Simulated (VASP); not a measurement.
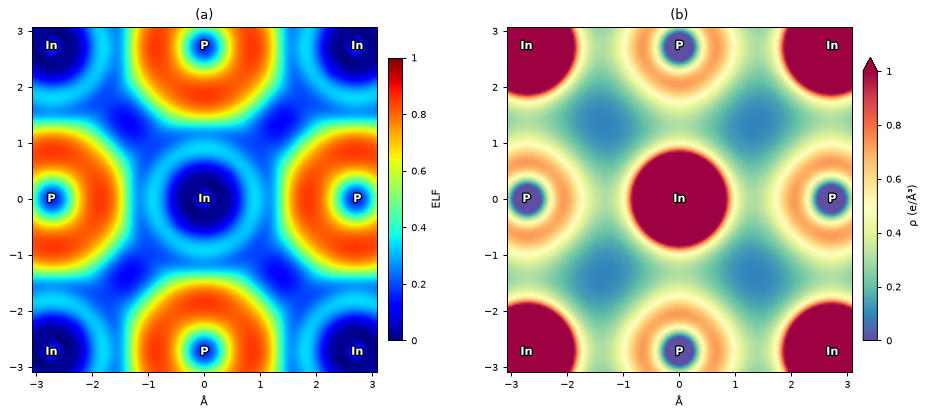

The picture shows: InP. (a) ELF; (b) valence pseudo-density on the (100) plane of the conventional cell.

Space group Fm-3m.

All numbers below come from Kohn-Sham DFT of a periodic cell, PBEsol, VASP PAW PBE potentials, recommended (VASP).

Core electrons are frozen (PAW), and the valence fields are smoothed inside the atomic spheres.

```
In P
1.0
     5.45913    0.00000    0.00000
     0.00000    5.45913    0.00000
     0.00000    0.00000    5.45913
In P
4 4
Direct
  0.00000 0.00000 0.00000
  0.50000 0.50000 0.00000
  0.50000 0.00000 0.50000
  0.00000 0.50000 0.50000
  0.50000 0.00000 0.00000
  0.00000 0.50000 0.00000
  0.00000 0.00000 0.50000
  0.50000 0.50000 0.50000
```

Q: What do the fields say about this system?

A:
- The plane passes through In and P nuclei.
- In–P (2.73 Å): the density is about 0.31 e/Å³ at the midpoint; the ELF peaks at about 0.85 in the valence shell of P, 0.9 Å from its nucleus, and drops to about 0.30 between the two atoms.
- Between the atoms the lowest density in this plane is 0.09 e/Å³.

The PBEsol single point behind this (2 atoms in its input) needed 72 s on one MPI rank of Intel Xeon Platinum 8488C (Sapphire Rapids). Command: `mpirun -np 1 vasp_std > vasp.out`. The host was shared with other jobs.
